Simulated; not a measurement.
Take the following structure.

```yaml
crystal:
  lattice:
    - [3.03097, 0.00000, 0.00000]
    - [0.00000, 3.03097, 0.00000]
    - [0.00000, 0.00000, 3.03097]
  atoms:
    - { symbol: Al, position: [0.00000, 0.00000, 0.00000] }
    - { symbol: Ru, position: [0.50000, 0.50000, 0.50000] }
```

Give a crystallographic description of this input.

Answer. The material is AlRu. The lattice is primitive cubic and the space group Pm-3m (No. 221). In terms of structure types, this is caesium chloride (CsCl, B2) type. One cell contains 1 Al, 1 Ru, 2 atoms in all. The neighbours of Al are eight Ru in a cubic arrangement at 2.62 Å. Ru is coordinated by eight Al in a cubic arrangement at 2.62 Å. Not all metal-metal contacts are counted. The bonds build a three-dimensional framework.

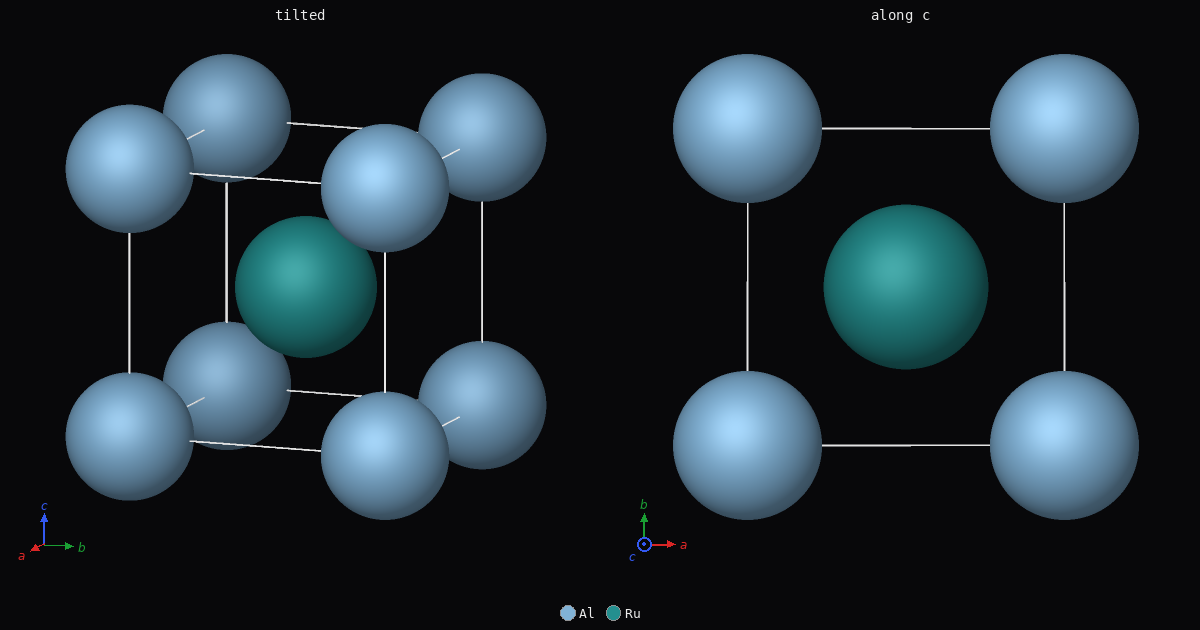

Crystal structure, spheres-only style, seen slightly off an axis and along the c axis. Atoms at the boundary of the conventional unit cell (the box) are drawn once for each face, edge or corner they touch. Colours: aluminium light blue, ruthenium teal.

The structure was taken from a structure as deposited in the Crystallography Open Database. The cell was then strained or its atoms displaced on purpose. A calculation with the program used it as input.

At this level of theory the cell isn't at rest (stretched, at -10 GPa), so its distances can differ from those at equilibrium, the more so the softer the solid.

The run behind this (2 atoms in its input) took 3.7 s on one thread (processor not recorded). Command: `dft run input.yaml --threads 1 --pin off --max-ram 2048MiB --backend cpu --events-out ev --progress --plain --runs-dir out`. The program was a development build.
